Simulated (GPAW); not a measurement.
# GaP: which peaks come from the k-mesh?

GaP (space group F4̄3m, No. 216), a = 5.451 Å. Two runs with PBE in GPAW differ in the mesh of k-points alone. The plot shows ε₂, with Lorentzian lines of 0.24 eV full width.

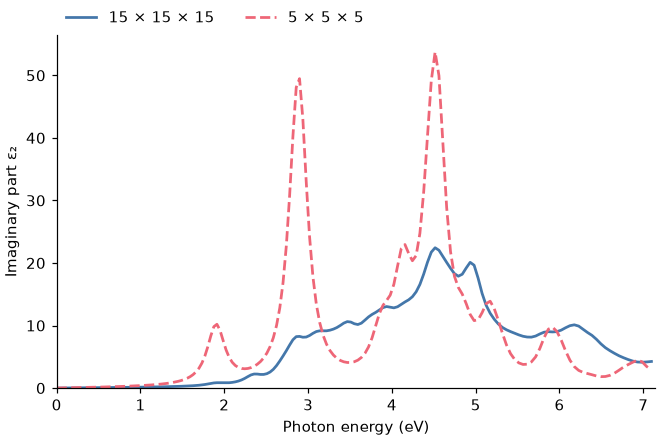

The two curves differ by up to 77 % of the tallest peak. The coarse mesh has peaks at 1.9, 2.9 and 4.5 eV where the fine one gives less than two thirds of the height. With few points each transition shows as a line of its own, so such peaks belong largely to the sampling, not to the crystal. The finer curve still shows ripples too, so it isn't settled either. The dielectric constant ε∞ changes as well, from 13.39 to 9.37.

Unless a measurement is named, the values are calculated.

Wall times in the study that this comes from, which may hold more runs than are used here (GPAW, PBE, GaP, 2 atoms, cutoff 550 eV), all on 1 thread of Arm Neoverse V1, shared host:

| run | k-mesh | local-field cutoff | wall time |
| --- | --- | --- | --- |
| SCF | 8×8×8 | – | 7 s |
| states at fixed density | 5×5×5 | – | 9.6 s |
| dielectric function | 5×5×5 | 70 eV | 3.7 s |
| states at fixed density | 15×15×15 | – | 95 s |
| dielectric function | 15×15×15 | 70 eV | 12 s |

Each time is that of one step. Some steps read the files of earlier runs, which need not all be listed here.
